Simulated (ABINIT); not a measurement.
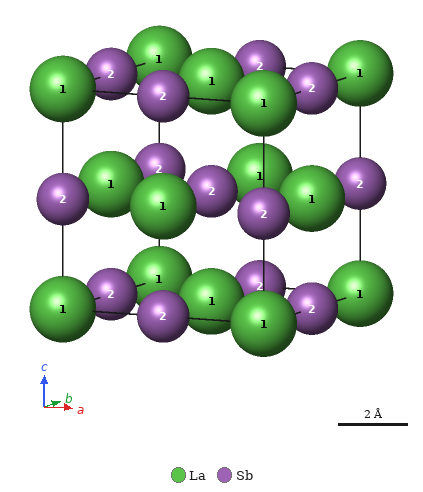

**Figure 1.** The structure as given in the input (spheres-only view of the cell 4 times as large as that of the calculation, set on its symmetry axes, seen at an oblique angle; atoms are numbered from 1 in the order of the input). An atom can appear more than once, as a periodic image.

**LaSb: positron calculation (part 1 of 2)**

LaSb (Fm-3m, 2 atoms in the cell), computed with Kohn-Sham DFT of a periodic cell, LDA, JTH PAW LDA v2.0, no spin polarisation (ABINIT 10.8.3).

The structure derives from an entry of the Crystallography Open Database.

### Input
```
# Datasets
ndtset 2

# Pseudopotentials
pp_dirpath "./"
pseudos "La.LDA_PW-JTH.xml, Sb.LDA_PW-JTH.xml"

# Structure
acell 4.5891230099 4.5891230099 4.5891230099 Angstrom
rprim
     0.0000000000     0.7071067812     0.7071067812
     0.7071067812     0.0000000000     0.7071067812
     0.7071067812     0.7071067812     0.0000000000
ntypat 2
znucl 57 51
natom 2
typat 1 2
xred
            0.0            0.0            0.0
            1/2            1/2            1/2

# Plane-wave basis
ecut 15.0
pawecutdg 30.0

# Exchange and correlation
ixc 7

# SCF cycle
nstep 80

# Output
iomode 3
prteig 0
prtebands 0
prtwf 0

# Dataset 1: electrons
kptopt1 1
ngkpt1 5 5 5
nshiftk1 1
shiftk1 0.0 0.0 0.0
nband1 20
occopt1 3
tsmear1 0.05 eV
tolvrs1 1.0e-10
prtden1 1

# Dataset 2: positron in the electrons' density
positron2 1
ixcpositron2 1
getden2 1
kptopt2 0
nkpt2 1
kpt2 0.0 0.0 0.0
nband2 1
occopt2 2
occ2 1.0
posocc2 1.0
toldfe2 1.0e-7
nline2 10
nnsclo2 2
optforces2 0
optstress2 0
prtden2 0
```

Machine: 1 thread of Intel Xeon @ 2.50GHz (Skylake/Cascade Lake), 16 GiB of memory available, shared host.

Run as:
```bash
abinit run.abi > log 2>&1
```

### What the program printed
```
.Version 10.8.3 of ABINIT
 DATASET    1 : space group Fm -3 m (#225); Bravais cF (face-center cubic)
================================================================================
 Values of the parameters that define the memory need for DATASET  1.
     intxc =       0    ionmov =       0      iscf =      17    lmnmax =      32
     lnmax =       8     mgfft =      32  mpssoang =       4    mqgrid =    3001
     natom =       2  nloc_mem =       2    nspden =       1   nspinor =       1
    nsppol =       1      nsym =      48    n1xccc =       1    ntypat =       2
    occopt =       3   xclevel =       1
       mpw =        1296          nfft =       32768          nkpt =          10
 PAW method is used; the additional fine FFT grid is defined by:
   mgfftf=        45    nfftf =     91125
================================================================================
================================================================================

 DATASET    2 : space group Fm -3 m (#225); Bravais cF (face-center cubic)
================================================================================
 Values of the parameters that define the memory need for DATASET  2.
     intxc =       0    ionmov =       0      iscf =      17    lmnmax =      32
     lnmax =       8     mgfft =      32  mpssoang =       4    mqgrid =    3001
     natom =       2  nloc_mem =       2    nspden =       1   nspinor =       1
    nsppol =       1      nsym =      48    n1xccc =       1    ntypat =       2
    occopt =       2   xclevel =       1
       mpw =         622          nfft =       32768          nkpt =           1
 PAW method is used; the additional fine FFT grid is defined by:
   mgfftf=        45    nfftf =     91125
================================================================================
================================================================================

--------------------------------------------------------------------------------
------------- Echo of variables that govern the present computation ------------
--------------------------------------------------------------------------------
 -outvars: echo values of preprocessed input variables --------
            acell      8.6721856468E+00  8.6721856468E+00  8.6721856468E+00 Bohr
              amu      1.38905500E+02  1.21753000E+02
             ecut      1.50000000E+01 Hartree
           getden1          0
           getden2          1
              ixc           7
           jdtset        1    2
           kptopt1          1
           kptopt2          0
         kptrlatt        5    0    0      0    5    0      0    0    5
          kptrlen1     4.33609282E+01
          kptrlen2     3.00000000E+01
            natom           2
            nband1         20
            nband2          1
           ndtset           2
            ngfft          32      32      32
          ngfftdg          45      45      45
             nkpt1         10
             nkpt2          1
            nline1          4
            nline2         10
           nnsclo1          0
           nnsclo2          2
            nstep          80
             nsym          48
           ntypat           2
           occopt1          3
           occopt2          2
        optforces1          2
        optforces2          0
        optstress1          1
        optstress2          0
        pawecutdg      3.00000000E+01 Hartree
         positron1          0
         positron2          1
           prtden1          1
           prtden2          0
        prtebands           0
           prteig           0
            prtwf           0
            rprim      0.0000000000E+00  7.0710678120E-01  7.0710678120E-01
                       7.0710678120E-01  0.0000000000E+00  7.0710678120E-01
                       7.0710678120E-01  7.0710678120E-01  0.0000000000E+00
           shiftk1     0.00000000E+00  0.00000000E+00  0.00000000E+00
           shiftk2     5.00000000E-01  5.00000000E-01  5.00000000E-01
          spgroup         225
           toldfe1     0.00000000E+00 Hartree
           toldfe2     1.00000000E-07 Hartree
           tolvrs1     1.00000000E-10
           tolvrs2     0.00000000E+00
           tsmear1     1.83746611E-03 Hartree
           tsmear2     1.00000000E-02 Hartree
            typat      1  2
           useylm           1
           xangst      0.0000000000E+00  0.0000000000E+00  0.0000000000E+00
                       3.2450000001E+00  3.2450000001E+00  3.2450000001E+00
            xcart      0.0000000000E+00  0.0000000000E+00  0.0000000000E+00
                       6.1321612787E+00  6.1321612787E+00  6.1321612787E+00
             xred      0.0000000000E+00  0.0000000000E+00  0.0000000000E+00
                       5.0000000000E-01  5.0000000000E-01  5.0000000000E-01
            znucl       57.00000   51.00000

================================================================================

 chkinp: Checking input parameters for consistency, jdtset=   1.

 chkinp: Checking input parameters for consistency, jdtset=   2.

================================================================================
== DATASET  1 ==================================================================

--- !DatasetInfo
iteration_state: {dtset: 1, }
dimensions: {natom: 2, nkpt: 10, mband: 20, nsppol: 1, nspinor: 1, nspden: 1, mpw: 1296, }
cutoff_energies: {ecut:  15.0, pawecutdg:  30.0, }
electrons: {nelect:   2.60000000E+01, charge:   0.00000000E+00, occopt:   3.00000000E+00, tsmear:   1.83746611E-03, }
meta: {optdriver: 0, ionmov: 0, optcell: 0, iscf: 17, paral_kgb: 0, }
...

 Exchange-correlation functional for the present dataset will be:
  LDA: Perdew-Wang 92 LSD fit to Ceperley-Alder data - ixc=7
  J.P.Perdew and Y.Wang, PRB 45, 13244 (1992)

 Real(R)+Recip(G) space primitive vectors, cartesian coordinates (Bohr,Bohr^-1):
 R(1)=  0.0000000  6.1321613  6.1321613  G(1)= -0.0815373  0.0815373  0.0815373
 R(2)=  6.1321613  0.0000000  6.1321613  G(2)=  0.0815373 -0.0815373  0.0815373
 R(3)=  6.1321613  6.1321613  0.0000000  G(3)=  0.0815373  0.0815373 -0.0815373
 Unit cell volume ucvol=  4.6118025E+02 bohr^3
 Angles (23,13,12)=  6.00000000E+01  6.00000000E+01  6.00000000E+01 degrees

 Coarse grid specifications (used for wave-functions):

 getcut: wavevector=  0.0000  0.0000  0.0000  ngfft=  32  32  32
         ecut(hartree)=     15.000   => boxcut(ratio)=   2.11646

 Fine grid specifications (used for densities):

 getcut: wavevector=  0.0000  0.0000  0.0000  ngfft=  45  45  45
         ecut(hartree)=     30.000   => boxcut(ratio)=   2.05778

--- Pseudopotential description ------------------------------------------------
- pspini: atom type   1  psp file is ./La.LDA_PW-JTH.xml
 Pseudopotential format is: paw10
 basis_size (lnmax)=  8 (lmn_size= 32), orbitals=   0   0   1   1   2   2   3   3
 Spheres core radius: rc_sph= 2.51647158
 Shapefunction is SIN type: shapef(r)=[sin(pi*r/rshp)/(pi*r/rshp)]**2
 Radius for shape functions =  1.95079210
 Compensation charge density is not taken into account in XC energy/potential

- pspini: atom type   2  psp file is ./Sb.LDA_PW-JTH.xml
 Pseudopotential format is: paw10
 basis_size (lnmax)=  6 (lmn_size= 18), orbitals=   0   0   1   1   2   2
 Spheres core radius: rc_sph= 2.40089151
 Shapefunction is BESSEL type: shapef(r,l)=aa(1,l)*jl(q(1,l)*r)+aa(2,l)*jl(q(2,l)*r)
 Radius for shape functions =  2.00542650
 Compensation charge density is not taken into account in XC energy/potential

   2.27568498E+03                                ecore*ucvol(ha*bohr**3)
--------------------------------------------------------------------------------

================================================================================

--- !BeginCycle
iteration_state: {dtset: 1, }
solver: {iscf: 17, nstep: 80, nline: 4, wfoptalg: 10, }
tolerances: {tolvrs: 1.00E-10, }
...

     iter   Etot(hartree)      deltaE(h)  residm     nres2
 ETOT  1  -113.84923057934    -1.138E+02 1.070E+01 7.558E+00
 ETOT  2  -115.14965386129    -1.300E+00 1.303E-01 8.365E+00
 ETOT  3  -115.09404787239     5.561E-02 6.125E-03 2.981E+00
 ETOT  4  -115.06436596768     2.968E-02 1.685E-02 7.551E-02
 ETOT  5  -115.06501047734    -6.445E-04 5.794E-02 2.437E-02
 ETOT  6  -115.06504946684    -3.899E-05 2.157E-02 2.262E-02
 ETOT  7  -115.06486270042     1.868E-04 2.961E-03 7.861E-04
 ETOT  8  -115.06486470572    -2.005E-06 2.549E-03 3.082E-05
 ETOT  9  -115.06486503425    -3.285E-07 1.051E-03 5.489E-06
 ETOT 10  -115.06486502576     8.495E-09 7.034E-04 2.511E-06
 ETOT 11  -115.06486502498     7.775E-10 5.649E-04 3.007E-06
 ETOT 12  -115.06486500392     2.106E-08 2.155E-04 2.292E-08
 ETOT 13  -115.06486500477    -8.544E-10 2.379E-04 1.019E-09
 ETOT 14  -115.06486500478    -6.864E-12 5.443E-05 5.710E-10
 ETOT 15  -115.06486500478     3.411E-13 1.059E-04 7.864E-11

 At SCF step   15       nres2   =  7.86E-11 < tolvrs=  1.00E-10 =>converged.

 Cartesian components of stress tensor (hartree/bohr^3)
  sigma(1 1)=  7.61027545E-05  sigma(3 2)=  0.00000000E+00
  sigma(2 2)=  7.61027545E-05  sigma(3 1)=  0.00000000E+00
  sigma(3 3)=  7.61027545E-05  sigma(2 1)=  0.00000000E+00

--- !ResultsGS
iteration_state: {dtset: 1, }
comment   : Summary of ground state results
lattice_vectors:
- [  0.0000000,   6.1321613,   6.1321613, ]
- [  6.1321613,   0.0000000,   6.1321613, ]
- [  6.1321613,   6.1321613,   0.0000000, ]
lattice_lengths: [   8.67219,    8.67219,    8.67219, ]
lattice_angles: [ 60.000,  60.000,  60.000, ] # degrees, (23, 13, 12)
lattice_volume:   4.6118025E+02
convergence: {deltae:  3.411E-13, res2:  7.864E-11, residm:  1.059E-04, diffor: null, }
etotal    :  -1.15064865E+02
entropy   :   0.00000000E+00
fermie    :   1.56486868E-01
cartesian_stress_tensor: # hartree/bohr^3
- [  7.61027545E-05,   0.00000000E+00,   0.00000000E+00, ]
- [  0.00000000E+00,   7.61027545E-05,   0.00000000E+00, ]
- [  0.00000000E+00,   0.00000000E+00,   7.61027545E-05, ]
pressure_GPa:  -2.2390E+00
xred      :
- [  0.0000E+00,   0.0000E+00,   0.0000E+00, La]
- [  5.0000E-01,   5.0000E-01,   5.0000E-01, Sb]
cartesian_forces: # hartree/bohr
- [ -0.00000000E+00,  -0.00000000E+00,  -0.00000000E+00, ]
- [ -0.00000000E+00,  -0.00000000E+00,  -0.00000000E+00, ]
force_length_stats: {min:   0.00000000E+00, max:   0.00000000E+00, mean:   0.00000000E+00, }
...

 Integrated electronic density in atomic spheres:
 ------------------------------------------------
 Atom  Sphere_radius  Integrated_density
    1        2.51647          7.86484993
    2        2.40089         12.62353405

================================================================================

 ----iterations are completed or convergence reached----

 Mean square residual over all n,k,spin=   11.414E-07; max=  10.593E-05
 reduced coordinates (array xred) for    2 atoms
       0.000000000000      0.000000000000      0.000000000000
       0.500000000000      0.500000000000      0.500000000000
 rms dE/dt=  0.0000E+00; max dE/dt=  0.0000E+00; dE/dt below (all hartree)
    1       0.000000000000      0.000000000000      0.000000000000
    2       0.000000000000      0.000000000000      0.000000000000

 cartesian coordinates (angstrom) at end:
    1      0.00000000000000     0.00000000000000     0.00000000000000
    2      3.24500000006125     3.24500000006125     3.24500000006125

 cartesian forces (hartree/bohr) at end:
    1     -0.00000000000000    -0.00000000000000    -0.00000000000000
    2     -0.00000000000000    -0.00000000000000    -0.00000000000000
 frms,max,avg= 0.0000000E+00 0.0000000E+00   0.000E+00  0.000E+00  0.000E+00 h/b
```

Time and hardware: the ABINIT run behind this (2 atoms in its input) took 21 s of wall time on one thread of Intel Xeon Platinum 8259CL (Skylake/Cascade Lake). The machine was shared with other jobs, which can slow a run.
